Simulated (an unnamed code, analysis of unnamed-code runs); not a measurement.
# Si (Fd-3m): V_Si-V_Si, q = 0, part 2 of 2

How does the lattice of Si (Fd-3m) respond to V_Si-V_Si at charge 0, and which states lie at the filling edge? The model is a cell of 64 host atoms with 2 Si taken out.

unnamed code; plane-wave PAW DFT, r2SCAN; relaxation and single points of a defect supercell.

So far: Set-up; Relaxing the atoms, r2SCAN.

## Step 2: Relaxing the atoms, r2SCAN (continued)

Level of this step: plane-wave PAW DFT, r2SCAN; relaxation of all atoms of a defect supercell (unnamed code).

The steps of the relaxation:

| step | energy less that of the first step (eV) | largest force component (eV/Å) |
| --- | --- | --- |
| 1 | 0.0000 | 1.2907 |
| 2 | -1.0878 | 0.3527 |
| 3 | -1.1799 | 0.0743 |
| 4 | -1.1718 | 0.1689 |
| 5 | -1.1836 | 0.0074 |

Relaxation step 4 was tried and not accepted.

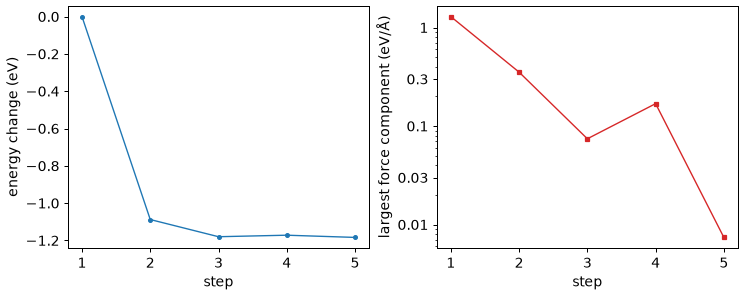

Energy and largest force along the relaxation.

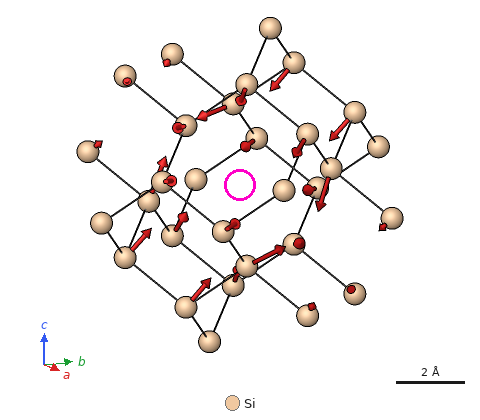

Displacements in the relaxation from the typed sites near the centre, exaggerated, the mean shift taken out; the longest in the cell stands for 0.07 Å. A ring marks the centre wherever it is empty.

The atoms that moved most (Å, from the sites as typed, ahead of the random displacement, the mean shift of all atoms taken out):

| atom | dx | dy | dz | length |
| --- | --- | --- | --- | --- |
| Si37 | -0.020 | 0.069 | 0.020 | 0.075 |
| Si12 | 0.018 | 0.018 | 0.066 | 0.071 |
| Si22 | 0.063 | -0.017 | 0.013 | 0.066 |
| Si59 | -0.013 | -0.014 | -0.062 | 0.065 |
| Si41 | -0.062 | 0.012 | -0.015 | 0.065 |
| Si26 | 0.013 | -0.061 | -0.015 | 0.064 |
| Si43 | -0.036 | 0.039 | 0.005 | 0.053 |
| Si33 | -0.005 | 0.039 | 0.036 | 0.053 |

The largest force component ends at 0.0074 eV/Å, within the tolerance of 0.01 eV/Å. The energy fell by 1.18 eV, counted from the randomly displaced start.

The atoms nearest to the centre after the run:

| atom | distance (Å) |
| --- | --- |
| Si22 | 2.926 |
| Si26 | 2.926 |
| Si12 | 2.929 |
| Si37 | 2.931 |
| Si59 | 2.932 |
| Si41 | 2.940 |
| Si27 | 3.966 |
| Si28 | 3.968 |
| Si30 | 3.969 |
| Si56 | 3.969 |
| Si6 | 3.974 |
| Si18 | 3.976 |
| Si45 | 3.979 |
| Si57 | 3.981 |
| Si33 | 3.983 |
| Si7 | 3.984 |

## Step 3: Single point on the relaxed structure

The relaxed structure is kept and the sampling changed to a 2×2×2 shifted mesh. This run also reports how far each state near the gap is spread, and the spin density at the nuclei.

The sampling is now a 2×2×2 shifted mesh.

Contents of q0_M2.point/input.yaml:

```yaml
crystal:
  checkpoint: "../q0_M2.relax_smeared.run"
  host: checkpoint
basis:
  ecutwfc: 500
  xc_grid: 2
hamiltonian:
  xc: r2scan
kpoints:
  mp_grid: { grid: [2, 2, 2], shift: [0.5, 0.5, 0.5] }
magnetization:
  spin_polarized: true
  initial_magnetization: 2
  spin_locking: { lock_magnetization: hard }
scf:
  occupations: { method: fermi_dirac, width: 0.01 }
  max_iter: 60
output:
  forces: true
  eigenvalues: true
  charged_corrections:
    epsilon: 13.23
    static_epsilon: 13.23
    defect_position: [0.4375, 0.4375, 0.5625]
  eigenstates: { localisation: true }
  populations: true
  efg: {}
  band_densities: [{ bands: [v1, v1] }, { bands: [c1, c1] }]
  write_density: true
  write_potential: true
  volumetric_format: npy
  elf: true
checkpoint:
  read: "../q0_M2.relax_smeared.run"
  write: "../q0_M2.point.run"
  compress: false
  write_wavefunctions: false
  write_every: 100000
```

Command:

```console
dft run input.yaml --threads 4 --pin off --max-ram 8478MiB --backend cpu --events-out ev --progress --plain --runs-dir out
```

Numbers of over 12 decimals in the logs are rounded to 6 here.

The program printed:

```text
[...]
crystal.checkpoint: the structure is that of <dir>, a `relax` run, at its step 5: its result, under r2scan at a charge of 0 e; 62 atoms read, 0 with a starting moment; crystal.structure_sha256 for this input is
[...]
Crystal: 62 atoms, lattice volume = 1290.932 Å³
Basis set: ecut = 500 eV, 32795 PW (Γ), exchange–correlation on 160×160×160 points (8 copies of the dense FFT grid, shifted against one another)
Bands: 187, of which v1, the nominal top of the filled ones, is band 124 counted from 1 (123 counted from 0)
Symmetry: 1 space group operations
[...]
k-points: 4 of 8 (time reversal used)
[...]
Stability of the state it starts from, as read at its close in the collinear treatment: not read, because the mixer in use, unlike msr1, does not test its closes by its own steps (another_mixer); its run was given moments
Starting moments: Σ|m| = 2 μB on 62 of 62 sites; this step starts from the density that it was given
[...]
SCF iter  14: F=-39615.973104 eV  HF=-39615.973104 eV  |F-HF|=4.87e-10  |Δ(HF+E_count)|=   6.91e-9  Δρ=2.09e-7 (↑2.09e-7 ↓1.89e-7)  dr2=2.46e-9  dr2_τ=3.79e-12  dr2_m=1.23e-10  M=2.000 μB ∫|m|=2.335 μB  ethr=4.70e-12  ⟨swp⟩=8.0  Hψ=7533  notcnv=0
SCF 1 converged in 14 iterations: F = -39615.973104 eV  dr2 = 2.46e-9
[...]
this state was not tested for a lower state beside it, because the mixer in use, unlike msr1, does not test its closes by its own steps (another_mixer; see scf.mixing.algorithm and scf.lower_state_search)
SCF converged after 14 iterations
Magnetization: 2.0000 μB (125.0000 up, 123.0000 down)
Absolute magnetization: 2.3423 μB (∫|ρ↑−ρ↓|, with the PAW one-centre terms)
[...]
Per-site moments (μB) at R_I (Å): [(-0.000254411, 0.968959), (0.00515281, 0.969486), (0.00508911, 0.969560), [... 59 left out ...]
Free energy (F): -39615.973104 eV
[...]
Internal energy: -39615.967387 eV  (E = F + TS)
E sigma→0 (E₀):  -39615.970246 eV
Entropy (-TS):   -0.005718 eV (-0.092 meV/atom)
Fermi energy:    5.851638 (↑ 5.851638, ↓ 5.714372) eV
[...]
--- Forces (eV/Å), atoms counted from 1 ---
  atom   1  Si     0.02877288     0.02926774    -0.02831793
  atom   2  Si     0.02052705     0.07717877    -0.01834068
  [... 9 atoms left out ...]
  atom  12  Si     0.09314944     0.08719402     0.15592344
  [... 9 atoms left out ...]
  atom  22  Si     0.14708017    -0.10614077     0.07292295
  [... 3 atoms left out ...]
  atom  26  Si     0.08291251    -0.14259342    -0.10482975
  atom  27  Si    -0.00172435     0.03235619    -0.03731540
  atom  28  Si    -0.03374147     0.00223120     0.04834156
  [... 1 atom left out ...]
  atom  30  Si    -0.04153104     0.00117811     0.03484493
  [... 6 atoms left out ...]
  atom  37  Si    -0.09365540     0.15312914     0.08266734
  [... 3 atoms left out ...]
  atom  41  Si    -0.14699426     0.07839354    -0.10769784
  [... 14 atoms left out ...]
  atom  56  Si     0.04296561     0.03450189     0.00060770
  [... 2 atoms left out ...]
  atom  59  Si    -0.08003259    -0.10281696    -0.13997262
  [... 3 atoms left out ...]
  max |Σ_I F_I| component: 1.04e-2 eV/Å
--- PAW observables at the nuclei: V_zz in 10²¹ V/m², potentials from the cell's mean, atoms counted from 1 ---
  [... 22 lines on atoms farther from the defect left out ...]
  atom  12  Si V_zz =    +4.721286   η = 0.1155   by run symmetry: allowed
            electrostatic potential = -1357.179112 V   contact ρ = 12792.182643 e/Å³   contact ρ_s (e/Å³): all electrons +1.637536, valence +1.550832
  [... 18 lines on atoms farther from the defect left out ...]
  atom  22  Si V_zz =    +4.684538   η = 0.1145   by run symmetry: allowed
[...]
atom  26  Si V_zz =    +4.642299   η = 0.1133   by run symmetry: allowed
[...]
atom  27  Si V_zz =    +1.053902   η = 0.0902   by run symmetry: allowed
[...]
atom  28  Si V_zz =    +1.032844   η = 0.0578   by run symmetry: allowed
[...]
atom  30  Si V_zz =    +1.048322   η = 0.0759   by run symmetry: allowed
[...]
atom  37  Si V_zz =    +4.706198   η = 0.1177   by run symmetry: allowed
[...]
atom  41  Si V_zz =    +4.695286   η = 0.1145   by run symmetry: allowed
[...]
atom  56  Si V_zz =    +1.047569   η = 0.0787   by run symmetry: allowed
[...]
atom  59  Si V_zz =    +4.637614   η = 0.1147   by run symmetry: allowed
[...]
--- Band table (eV; the first three rows and the last of 8) ---
[...]
[... further k-points left out ...]
--- Löwdin populations: 62 sites ---
  site symbol       q [e]    m [muB]
     0     Si      3.9568    -0.0008
     1     Si      3.9545     0.0117
  [... 9 atoms left out ...]
    11     Si      3.9963     0.2306
  [... 9 atoms left out ...]
    21     Si      3.9962     0.2646
  [... 3 atoms left out ...]
    25     Si      3.9972     0.2772
    26     Si      3.9506     0.0074
    27     Si      3.9507     0.0075
  [... 1 atom left out ...]
    29     Si      3.9505     0.0069
  [... 6 atoms left out ...]
    36     Si      3.9966     0.2266
  [... 3 atoms left out ...]
    40     Si      3.9961     0.2655
  [... 14 atoms left out ...]
    55     Si      3.9506     0.0069
  [... 2 atoms left out ...]
    58     Si      3.9969     0.2826
  [... 3 atoms left out ...]
  spilling = 0.010216 (of n_electrons = 248.000000)
--- Band densities, each state counted as filled ---
  window                                       electrons  max residual (eV)  cut levels
  bands: [v1, v1]                    1.000000 + 1.000000             4.3e-4           0
  bands: [c1, c1]                    1.000000 + 1.000000             3.8e-4           0
```

The job ended after 7.4 min (4 threads of Arm Neoverse V1, shared host; peak memory 6.4 GiB).

Under r2SCAN at a 2×2×2 shifted mesh the largest force component on this structure is 0.16 eV/Å, so it isn't at rest in these settings.

From eigenstates.tsv, first k-point; energies on the run's zero. The participation number counts the atoms that a state is spread over, of 62; bands count from 0.

| spin | band | energy (eV) | occupation | participation | largest share on | share |
| --- | --- | --- | --- | --- | --- | --- |
| down | 117 | 4.718 | 1.00 | 47.6 | Si1 | 0.04 |
| down | 118 | 4.884 | 1.00 | 54.8 | Si54 | 0.03 |
| down | 119 | 4.946 | 1.00 | 37.4 | Si12 | 0.06 |
| down | 120 | 5.134 | 1.00 | 24.1 | Si41 | 0.09 |
| down | 121 | 5.277 | 1.00 | 53.0 | Si59 | 0.03 |
| down | 122 | 5.385 | 1.00 | 58.7 | Si12 | 0.03 |
| down | 123 | 6.043 | 0.00 | 11.8 | Si12 | 0.20 |
| down | 124 | 6.245 | 0.00 | 17.4 | Si37 | 0.13 |
| down | 125 | 6.301 | 0.00 | 17.1 | Si59 | 0.16 |
| down | 126 | 6.919 | 0.00 | 33.7 | Si26 | 0.07 |
| down | 127 | 6.974 | 0.00 | 37.1 | Si41 | 0.07 |
| up | 120 | 4.937 | 1.00 | 41.1 | Si26 | 0.06 |
| up | 121 | 5.228 | 1.00 | 52.3 | Si12 | 0.03 |
| up | 122 | 5.333 | 1.00 | 56.2 | Si59 | 0.04 |
| up | 123 | 5.612 | 1.00 | 10.6 | Si59 | 0.22 |
| up | 124 | 5.820 | 0.96 | 17.2 | Si26 | 0.14 |
| up | 125 | 5.842 | 0.72 | 16.8 | Si12 | 0.15 |
| up | 126 | 6.469 | 0.00 | 15.4 | Si37 | 0.12 |
| up | 127 | 6.931 | 0.00 | 60.0 | Si9 | 0.02 |
| up | 128 | 6.973 | 0.00 | 59.5 | Si1 | 0.02 |
| up | 129 | 6.982 | 0.00 | 57.0 | Si55 | 0.02 |
| up | 130 | 7.386 | 0.00 | 60.5 | Si8 | 0.02 |

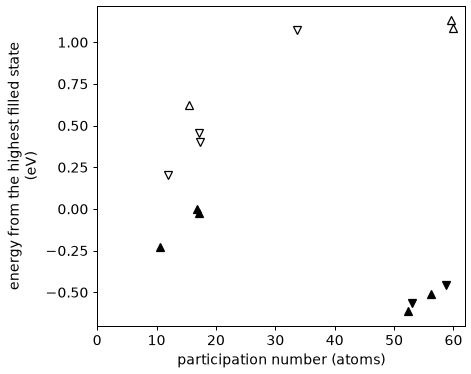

States next to the filling edge at the first k-point: energy against spread. Filled marks are occupied, open marks empty; triangles up and down are the spins.

Löwdin populations of the atoms near the centre, and their excess over far atoms of the same element, which can also hold differences between inequivalent host sites (the log counts sites from 0):

| atom | distance from the centre (Å) | electrons | excess |
| --- | --- | --- | --- |
| Si22 | 2.93 | 3.996 | 0.040 |
| Si26 | 2.93 | 3.997 | 0.041 |
| Si12 | 2.93 | 3.996 | 0.040 |
| Si37 | 2.93 | 3.997 | 0.040 |
| Si59 | 2.93 | 3.997 | 0.041 |
| Si41 | 2.94 | 3.996 | 0.040 |
| Si27 | 3.97 | 3.951 | -0.006 |
| Si28 | 3.97 | 3.951 | -0.006 |

The largest moments in the atoms' spheres: Si59 0.10, Si26 0.10, Si41 0.09, Si22 0.09, Si12 0.08, Si37 0.08 μB.

Contact couplings A = (2/3) μ0 ge μB gN μN ρs / (2S h), for each element's most abundant magnetic isotope:

| atom | isotope | distance from the centre (Å) | contact spin density (e/Å³) | A (MHz) |
| --- | --- | --- | --- | --- |
| Si59 | 29Si | 2.93 | 1.83 | -120.6 |
| Si26 | 29Si | 2.93 | 1.80 | -118.7 |
| Si22 | 29Si | 2.93 | 1.77 | -116.5 |
| Si41 | 29Si | 2.94 | 1.76 | -116.2 |
| Si12 | 29Si | 2.93 | 1.64 | -107.8 |
| Si37 | 29Si | 2.93 | 1.62 | -107.0 |
| Si62 | 29Si | 6.77 | 0.334 | -22.0 |
| Si16 | 29Si | 6.76 | 0.329 | -21.7 |
| Si32 | 29Si | 6.78 | 0.326 | -21.5 |
| Si23 | 29Si | 6.76 | 0.325 | -21.4 |

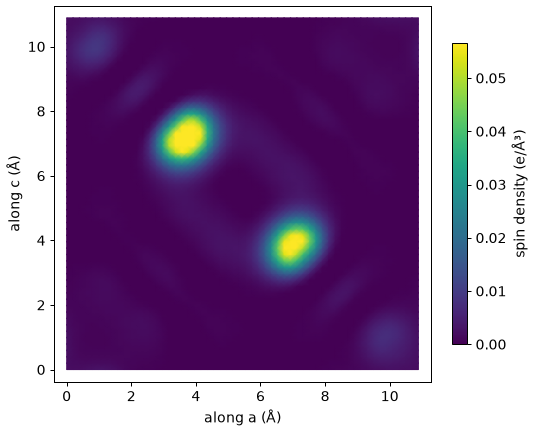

Spin density in the ac plane at fractional y = 0.437, through the centre.

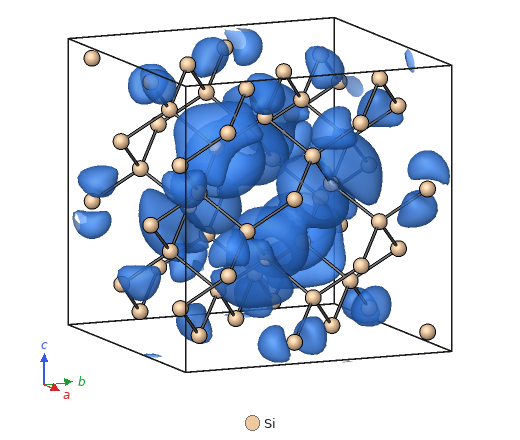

Surface of spin density = 0.0035 e/Å³, which holds about 70 % of the integral of its size. Bonds to atoms that aren't drawn are left out.

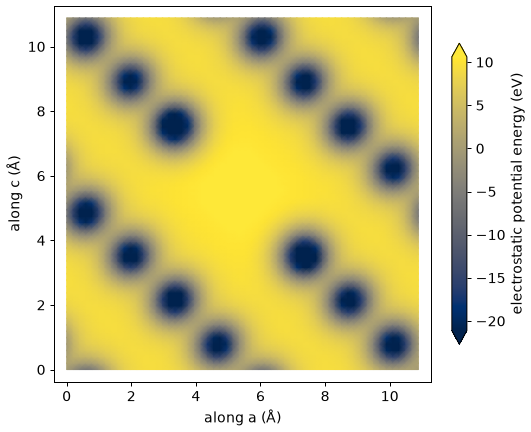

Electrostatic potential energy in the ac plane at fractional y = 0.437, through the centre. With pseudopotentials it is smooth inside the atoms' cores, unlike the true potential.

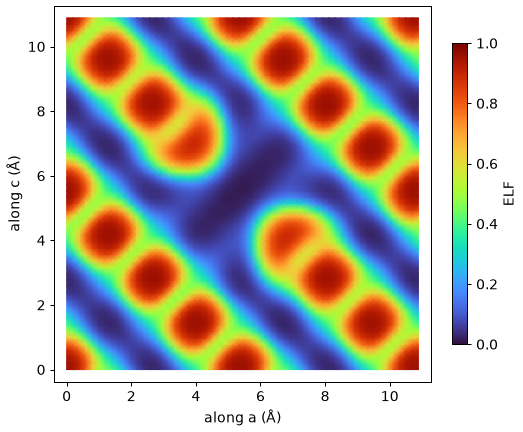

ELF in the ac plane at fractional y = 0.437, through the centre. It is the smooth field of the valence electrons, not physical close to the nuclei.

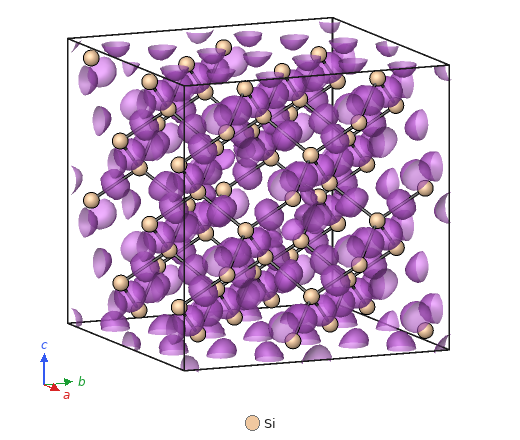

Surface of ELF = 0.85. Bonds to atoms that aren't drawn are left out.

From the caveats of place-levels on the r2SCAN run of this state at a 2×2×2 shifted mesh, each cut to its opening words:

- charge 0 (2 μB): flagged: stability check not made

## Step 4: Summary of results

```
charge                                                                 : 0
total moment                                                           : 2.00 μB, locked in the input
energy gained in the first finished relaxation of this state as set up : 1.18 eV, from the randomly displaced start
largest displacement from the ideal sites                              : 0.07 Å
atoms nearest to the centre                                            : Si 2.93, Si 2.93, Si 2.93, Si 2.93, Si 2.93, Si 2.94 Å
states at the filling edge                                             : filled in part
```

What this shows: At charge 0 the cell relaxes by 1.18 eV from its start (a figure that depends in part on that start) in its first finished relaxation; after the last one (r2SCAN) atoms stand up to 0.07 Å from the ideal sites. place-levels (r2SCAN) holds charge 0 at 2 μB (lowest) and 0 μB (0.03 eV over the lowest), and puts (+1/0) at 0.04 eV and (0/−1) at 0.42 eV above the valence top, with a gap of 0.77 eV. The energy fell by 1.184 eV from the randomly displaced start; against the sites as typed, Si37 ends farthest off, by 0.07 Å, once the mean shift is taken out. Under r2SCAN at a 2×2×2 shifted mesh, some levels at the filling edge are filled in part, under a smearing of 0.01 eV. Limits: r2SCAN makes the gap too small and tends to spread out bound carriers; force components of up to 0.16 eV/Å remain in a run at the final settings.

[Logs are printed without paths, hosts, clocks, repeated set-up lines and the standing remarks that a program may print on its own settings, such as how far it seeks lower states.]

[Hosts, paths, dates, database ids (printed as entryN), source tags and the programs' standing remarks are cut or masked in the printed files.]

[A defect's name tells the site on which it was built; relaxed atoms can leave that site.]

[For some hosts the program warned that the k-mesh of the response run may be too coarse for force constants and the static dielectric constant; such warnings are not shown here.]
